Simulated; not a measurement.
# Ta2Be: structure types compared, part 3 of 3

2 trial structures of Ta2Be are relaxed, then compared.

DFT PBE, scalar-relativistic, plane waves, PAW.

## 8. The relaxation (candidate B)

File input.yaml:

```yaml
crystal:
  lattice:
    - [0.0, 2.8923833048, 2.8923833048]
    - [2.8923833048, 0.0, 2.8923833048]
    - [2.8923833048, 2.8923833048, 0.0]
  atoms:
    - { symbol: Ta, position: [0.25, 0.25, 0.25] }
    - { symbol: Ta, position: [0.75, 0.75, 0.75] }
    - { symbol: Be, position: [0.0, 0.0, 0.0] }
basis:
  ecutwfc: 420
kpoints:
  mp_grid: { grid: [14, 14, 14] }
hamiltonian:
  xc: pbe
scf:
  occupations: { method: gaussian, width: 0.1 }
output:
  forces: true
  stress: true
  eigenvalues: true
relax:
  adjacent_minimum: "off"
  f_tol: 0.01
  max_steps: 80
  cell: { stress_tol: 0.05 }
```

Launch:

```sh
dft run input.yaml --threads 1 --pin off --max-ram 2560MiB --backend cpu --events-out ev --progress --plain --runs-dir out
```

The program printed:

```text
Warning: RAYON_NUM_THREADS=1 ignored (pool sized by the plan → 1); use --threads N
Engine: dft, aarch64-unknown-linux-gnu
Pseudopotentials: kind: paw
Pseudopotential: Ta, paw, valence charge 13, recommended cutoff 420 eV (normal), Ta.paw
Pseudopotential: Be, paw, valence charge 2, recommended cutoff 420 eV (normal), Be.paw
Functional definition: PBE
  parameter kappa = 0.804
  parameter beta = 0.06672455060314922
  exchange = pbe_x(kappa = kappa, mu = beta*pi^2/3)
  correlation = pbe_c(beta = beta)
Crystal: 3 atoms, lattice volume = 48.395 Å³
Basis set: ecut = 420 eV, 941 PW (Γ), exchange–correlation on 60×60×60 points (8 copies of the dense FFT grid, shifted against one another)
Bands: 18, of which v1, the nominal top of the filled ones, is band 14 counted from 1 (13 counted from 0)
Symmetry: 48 space group operations
Space group: Fm-3m (ITA 225), of the structure as read, at distance tolerance 3.6e-5 Å
k-points: 104 of 2744
Non-local potential: Ta, projectors of the file, l = 0: 3, l = 1: 2, l = 2: 2, l = 3: 1
Non-local potential: Be, projectors of the file, l = 0: 2, l = 1: 2, l = 2: 1
PAW form: soft (Blöchl's): semilocal exchange-correlation on the pseudo side does not see the compensation charge
PAW one-centre angular grid: Ta, 590 points (default); XC on 64 Gauss nodes
PAW one-centre angular grid: Be, 110 points (default); XC on 64 Gauss nodes
Initial density: superposition of atomic densities (neutral atoms: chi_scale 0, normalization atom), corrected by the library's trained network
Initial wavefunctions: pseudopotential atomic-orbital guess
Functional: x = pbe(κ = 0.804, μ = 0.2195149727645171), c = pbe(β = 0.06672455060314922)
SCF iter   1: F=—  HF=-19956.230868 eV  |F-HF|=—  |Δ(HF+E_count)|=         —  Δρ=4.25e-3  dr2=1.07e-2  ethr=1.77e-3  ⟨swp⟩=5.4  Hψ=9138  notcnv=0
preconditioner: auto → Kerker (q_TF=auto, 2.490 Å⁻¹)  [metal: Δε(μ)=0.041 eV  Ē_g=4.597 eV  σ=0.100 eV  W_gap=0.23  n_scr=14 (ndim 8)  ℏωp=18.5 eV  f_vac=0.000  D(μ)=1.76/eV (n_scr^D=14)]
SCF iter   2: F=—  HF=-19956.229225 eV  |F-HF|=—  |Δ(HF+E_count)|=   1.64e-3  Δρ=2.46e-3  dr2=3.29e-3  ethr=3.81e-5  ⟨swp⟩=1.1  Hψ=2737  notcnv=0
SCF iter   3: F=—  HF=-19956.228781 eV  |F-HF|=—  |Δ(HF+E_count)|=   4.43e-4  Δρ=3.31e-4  dr2=4.76e-5  ethr=1.18e-5  ⟨swp⟩=2.0  Hψ=2440  notcnv=0
SCF iter   4: F=—  HF=-19956.228788 eV  |F-HF|=—  |Δ(HF+E_count)|=   6.32e-6  Δρ=9.11e-5  dr2=4.35e-6  ethr=1.70e-7  ⟨swp⟩=2.0  Hψ=2443  notcnv=0
SCF iter   5: F=—  HF=-19956.228787 eV  |F-HF|=—  |Δ(HF+E_count)|=   3.30e-7  Δρ=1.48e-5  dr2=2.30e-7  ethr=1.55e-8  ⟨swp⟩=2.0  Hψ=2386  notcnv=0
SCF iter   6: F=-19956.228787 eV  HF=-19956.228787 eV  |F-HF|=2.56e-9  |Δ(HF+E_count)|=   5.86e-8  Δρ=4.15e-6  dr2=1.24e-8  ethr=3.57e-10  ⟨swp⟩=5.1  Hψ=6587  notcnv=0
SCF 1 converged in 6 iterations: F = -19956.228787 eV  dr2 = 1.24e-8
relax step   1: F+E_penalty+E_count = -19956.22878742 eV  Δ(F+E_penalty+E_count) = +0.000e0 eV  max|allowed force component| = 9.252e-18 eV/Å  Δτ_max = 0.0000 Å  P = +0.089 GPa  Ω = 48.395 Å³  (6 SCF iters, dr2 threshold 1.00e-7 eV, accepted)
Crystal: 3 atoms, lattice volume = 48.459 Å³
Initial density: handed on by an earlier stage of this run
Initial wavefunctions: those handed on with the density
iter 1 solved again at ethr=3.82e-8 eV; its pass at ethr=3.10e-3 eV (dr2=1.07e-5 eV) is discarded
SCF iter   1: F=—  HF=-19956.228761 eV  |F-HF|=—  |Δ(HF+E_count)|=         —  Δρ=1.00e-4  dr2=1.02e-5  ethr=3.82e-8  ⟨swp⟩=2.0  Hψ=11017  notcnv=0
preconditioner: auto → Kerker (q_TF=auto, 2.490 Å⁻¹)  [metal: Δε(μ)=0.042 eV  Ē_g=4.572 eV  σ=0.100 eV  W_gap=0.23  n_scr=14 (ndim 8)  ℏωp=18.5 eV  f_vac=0.000  D(μ)=1.76/eV (n_scr^D=14)]
SCF iter   2: F=—  HF=-19956.228764 eV  |F-HF|=—  |Δ(HF+E_count)|=   2.83e-6  Δρ=5.73e-5  dr2=3.38e-6  ethr=3.66e-8  ⟨swp⟩=1.6  Hψ=1944  notcnv=0
SCF iter   3: F=—  HF=-19956.228762 eV  |F-HF|=—  |Δ(HF+E_count)|=   1.09e-6  Δρ=1.29e-5  dr2=1.82e-7  ethr=1.21e-8  ⟨swp⟩=2.0  Hψ=2375  notcnv=0
SCF iter   4: F=-19956.228762 eV  HF=-19956.228762 eV  |F-HF|=3.53e-9  |Δ(HF+E_count)|=   6.12e-8  Δρ=3.77e-6  dr2=1.01e-8  ethr=7.02e-11  ⟨swp⟩=3.1  Hψ=7330  notcnv=0
SCF 2 converged in 4 iterations: F = -19956.228762 eV  dr2 = 1.01e-8
relax step   2: F+E_penalty+E_count = -19956.22876237 eV  Δ(F+E_penalty+E_count) = +2.505e-5 eV  max|allowed force component| = 3.392e-17 eV/Å  Δτ_max = 0.0000 Å  P = -0.119 GPa  Ω = 48.459 Å³  energy of the carried Pulay correction = -1.879e-5 eV  (4 SCF iters, dr2 threshold 1.96e-8 eV, rejected (line search))
Crystal: 3 atoms, lattice volume = 48.422 Å³
iter 1 solved again at ethr=1.27e-8 eV; its pass at ethr=3.10e-3 eV (dr2=3.55e-6 eV) is discarded
SCF iter   1: F=—  HF=-19956.228784 eV  |F-HF|=—  |Δ(HF+E_count)|=         —  Δρ=5.89e-5  dr2=3.41e-6  ethr=1.27e-8  ⟨swp⟩=2.0  Hψ=11020  notcnv=0
preconditioner: auto → Kerker (q_TF=auto, 2.490 Å⁻¹)  [metal: Δε(μ)=0.043 eV  Ē_g=4.576 eV  σ=0.100 eV  W_gap=0.23  n_scr=14 (ndim 8)  ℏωp=18.5 eV  f_vac=0.000  D(μ)=1.76/eV (n_scr^D=14)]
SCF iter   2: F=—  HF=-19956.228786 eV  |F-HF|=—  |Δ(HF+E_count)|=   1.95e-6  Δρ=3.35e-5  dr2=1.11e-6  ethr=1.22e-8  ⟨swp⟩=1.5  Hψ=1926  notcnv=0
SCF iter   3: F=—  HF=-19956.228787 eV  |F-HF|=—  |Δ(HF+E_count)|=   1.38e-6  Δρ=6.58e-6  dr2=4.54e-8  ethr=3.97e-9  ⟨swp⟩=2.0  Hψ=2377  notcnv=0
SCF iter   4: F=—  HF=-19956.228787 eV  |F-HF|=—  |Δ(HF+E_count)|=   1.62e-8  Δρ=1.91e-6  dr2=2.68e-9  ethr=1.62e-10  ⟨swp⟩=2.0  Hψ=2391  notcnv=0
SCF iter   5: F=—  HF=-19956.228787 eV  |F-HF|=—  |Δ(HF+E_count)|=  3.42e-10  Δρ=4.13e-7  dr2=8.07e-11  ethr=9.56e-12  ⟨swp⟩=2.0  Hψ=2404  notcnv=0
SCF iter   6: F=-19956.228787 eV  HF=-19956.228787 eV  |F-HF|=3.64e-12  |Δ(HF+E_count)|=  1.09e-11  Δρ=7.08e-8  dr2=2.38e-12  ethr=1.00e-12  ⟨swp⟩=5.9  Hψ=7964  notcnv=0
SCF 3 converged in 6 iterations: F = -19956.228787 eV  dr2 = 2.38e-12
relax step   3: F+E_penalty+E_count = -19956.22878693 eV  Δ(F+E_penalty+E_count) = +4.945e-7 eV  max|allowed force component| = 5.243e-17 eV/Å  Δτ_max = 0.0000 Å  P = -0.000 GPa  Ω = 48.422 Å³  energy of the carried Pulay correction = -7.999e-6 eV  (6 SCF iters, accepted)
Initial wavefunctions: pseudopotential atomic-orbital guess (no wavefunctions were taken with the density)
iter 1 solved again at ethr=6.25e-8 eV; its pass at ethr=3.10e-3 eV (dr2=1.75e-5 eV) is discarded
SCF iter   1: F=—  HF=-19956.228789 eV  |F-HF|=—  |Δ(HF+E_count)|=         —  Δρ=1.15e-6  dr2=4.57e-10  ethr=6.25e-8  ⟨swp⟩=3.1  Hψ=14529  notcnv=0
eigensolver tolerance schedule: the retry pair's looser diagonalisation over-reported the residual by 38239.11 of it (diagonalisation noise at 3.36 of the residual, at the tolerance the schedule requests for it); recorded, not acted on — ethr = c·dr2/N_el stays at c = 1.0e-1
SCF iter   2: F=—  HF=-19956.228795 eV  |F-HF|=—  |Δ(HF+E_count)|=   5.59e-6  Δρ=5.96e-7  dr2=1.30e-10  ethr=1.63e-12  ⟨swp⟩=3.2  Hψ=4323  notcnv=0
SCF iter   3: F=—  HF=-19956.228795 eV  |F-HF|=—  |Δ(HF+E_count)|=  1.82e-11  Δρ=4.22e-7  dr2=5.67e-11  ethr=1.00e-12  ⟨swp⟩=1.0  Hψ=1872  notcnv=0
SCF iter   4: F=-19956.228795 eV  HF=-19956.228795 eV  |F-HF|=1.82e-11  |Δ(HF+E_count)|=    0.00e0  Δρ=3.08e-8  dr2=4.21e-13  ethr=1.00e-12  ⟨swp⟩=6.5  Hψ=8150  notcnv=0
SCF 4 converged in 4 iterations: F = -19956.228795 eV  dr2 = 4.21e-13
relax step   4: F+E_penalty+E_count = -19956.22879475 eV  Δ(F+E_penalty+E_count) = -7.821e-6 eV  max|allowed force component| = 6.939e-17 eV/Å  Δτ_max = 0.0000 Å  P = -0.000 GPa  Ω = 48.422 Å³  stress off target by 3.32e-5 GPa  SCF on the basis re-selected at this cell (its energy is not comparable with the rows above)  (4 SCF iters)
basis re-selected at this cell: Δ(F+E_penalty+E_count) = -7.821e-6 eV, ΔP = +0.000 GPa vs the last step (what re-selecting the basis moved, of the pressure what is left beyond the Pulay correction that the steps carried, after the strain that the cell walked since its last selection, with what the two solves' SCF thresholds leave and, on support functions, any second-order correction that the steps lacked; it is no measure of the basis error at this ecutwfc). This SCF's stress stands 3.32e-5 GPa from its target on what of the cell is left free (relax.cell.stress_tol is 5.00e-2 GPa) and its largest allowed force component is 6.94e-17 eV/Å (relax.f_tol is 1.00e-2 eV/Å): within both
SCF converged after 4 iterations
Free energy (F): -19956.228795 eV
Harris-Foulkes:  -19956.228795 eV  (|F-HF|=1.82e-11)
Internal energy: -19956.219990 eV  (E = F + TS)
E sigma→0 (E₀):  -19956.224392 eV
Entropy (-TS):   -0.008805 eV (-2.935 meV/atom)
Fermi energy:    14.915040 eV
--- Per-component energies (eV) ---
  E_band       = -292.500913
  E_kinetic    = 750.350719
  E_local      = -1416.510307  (includes V_loc(G=0)·N_el)
  E_nonlocal   = 34.880075
  E_hartree    = 496.420779
  E_xc         = -455.272197
  E_vxc        = -426.969875  (∫ρ·V_xc dr)
  E_paw        = -16852.740126  (= ΣΔE_a)
  E_vpaw       = -227.093342  (= ΣTr[D̂ρ^β])
  E_aug_tail   = 0.000279  (compensation charges beyond the density's cutoff)
  E_ewald      = -2513.349213
  E_smearing   = -0.008805  (= −TS)
  E_closure    = 0.000000  (closes the sum)
  Σ components = -19956.228795   (vs F -19956.228795, Δ=0.00e0)
--- Forces (eV/Å), atoms counted from 1 ---
  atom   1  Ta     0.00000000     0.00000000     0.00000000
  atom   2  Ta    -0.00000000    -0.00000000    -0.00000000
  atom   3  Be     0.00000000     0.00000000    -0.00000000
  max |Σ_I F_I| component: 3.24e-17 eV/Å
--- Stress (GPa, compression-positive) ---
       -0.000033      -0.000000      -0.000000
       -0.000000      -0.000033      -0.000000
       -0.000000      -0.000000      -0.000033
  P = ⅓ Tr σ = -0.0000 GPa (-0.000 kbar)
--- Band table (eV; the first three rows and the last of 104) ---
  k-point 0: bands = ["-52.6942", "-52.5636", "-19.4228", "-19.4228", "-19.4228", "-18.8719", "-18.8719", "-18.8719", "6.7996", "11.5710", "11.5710", "11.5710", "12.4920", "12.4920", "19.6832", "19.6832", "19.6832", "20.7098"]
  k-point 1: bands = ["-52.6926", "-52.5652", "-19.4179", "-19.4166", "-19.4166", "-18.8811", "-18.8796", "-18.8796", "6.8916", "11.5686", "11.6280", "11.6280", "12.5532", "12.5532", "19.4191", "19.5498", "19.5498", "20.8449"]
  k-point 2: bands = ["-52.6877", "-52.5699", "-19.4032", "-19.3982", "-19.3982", "-18.9076", "-18.9020", "-18.9020", "7.1637", "11.5615", "11.7953", "11.7953", "12.7363", "12.7363", "18.7710", "19.1694", "19.1694", "20.4006"]
  k-point 103: bands = ["-52.6329", "-52.6232", "-19.5769", "-19.5549", "-19.2487", "-19.0903", "-18.7799", "-18.7654", "10.7485", "11.0854", "11.7783", "12.6641", "14.3494", "14.8946", "15.1081", "16.6880", "16.7670", "17.5312"]
--- Relaxed structure (3 steps of the walk, 2 accepted, 1 SCFs on fresh bases) ---
  F+E_penalty+E_count = -19956.22879475 eV   max|allowed force component| = 6.939e-17 eV/Å   (the final SCF, on the basis selected at the relaxed cell)
  cell:  # Å, volume = 48.4219 Å³
    - [-1.2738430082238982e-35, 2.8929266730462846, 2.8929266730462846]
    - [2.8929266730462846, 2.9298389189149636e-34, 2.8929266730462846]
    - [2.8929266730462846, 2.8929266730462846, 5.095372032895589e-35]
  atoms:
    - { symbol: Ta, position: [0.25, 0.25, 0.25] }
    - { symbol: Ta, position: [0.7500000000000001, 0.7500000000000001, 0.7500000000000001] }
    - { symbol: Be, position: [8.727886858713328e-36, 9.88389836317867e-36, -1.520155128371924e-35] }
```

Run time: 16 s. Hardware: 1 thread of Arm Neoverse V2, shared host; peak memory 0.38 GiB.

Relaxation path:

```csv
step,E - E(step 1) (eV/cell),largest force component (eV/Å),pressure (GPa),volume (Å³)
1,0.0000,0.0000,0.09,48.39
2,0.0000,0.0000,-0.12,48.46
3,0.0000,0.0000,0.00,48.42
4,0.0000,0.0000,0.00,48.42
```

Step 1 is the start. Step 4 repeats the geometry before it on a plane-wave basis chosen anew for that cell, so its energy need not be comparable with the rows above. Step 2 was tried and not accepted.

Lengths and angles in the start's conventional setting:

|  | before | after | change |
| --- | --- | --- | --- |
| a (Å) | 5.785 | 5.786 | 0.0 % |
| b (Å) | 5.785 | 5.786 | 0.0 % |
| c (Å) | 5.785 | 5.786 | 0.0 % |
| volume (Å³/atom) | 16.13 | 16.14 | +0.1 % |
| shortest distance (Å) | 2.505 | 2.505 | 0.0 % |
| space group (0.01 Å) | Fm-3m | Fm-3m | same |

Forces and stress were held to the start's 48 operations: a distortion of lower symmetry was not tested.

## 9. What came out

The summary covers parts 1 to 3.

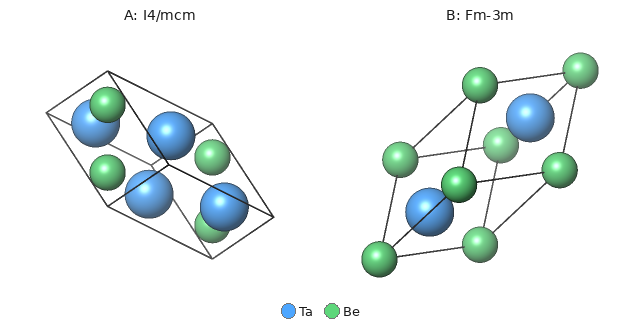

The relaxed structures, one cell each, at one scale.

Formation energies count from the elements, computed with the same settings in runs not shown here.

| candidate | start | space group at the end | atoms | volume (Å³/atom) | energy above the lowest (meV/atom) | gap on the mesh (eV) | formation energy (eV/atom) |
| --- | --- | --- | --- | --- | --- | --- | --- |
| A | structure listed in a database for this formula (I4/mcm, No. 140) | I4/mcm | 6 | 14.89 | 0.0 | 0.00 | -0.165 |
| B | fluorite type (Fm-3m, No. 225) | Fm-3m | 3 | 16.14 | 512.3 | 0.00 | +0.347 |

**Reading.** A (I4/mcm) is lowest, 512 meV/atom under B. The ranking holds among these candidates alone. With -0.17 eV/atom the lowest lies under the elements, which doesn't yet make it stable against other compounds of them. Spin-orbit coupling is left out for Ta.
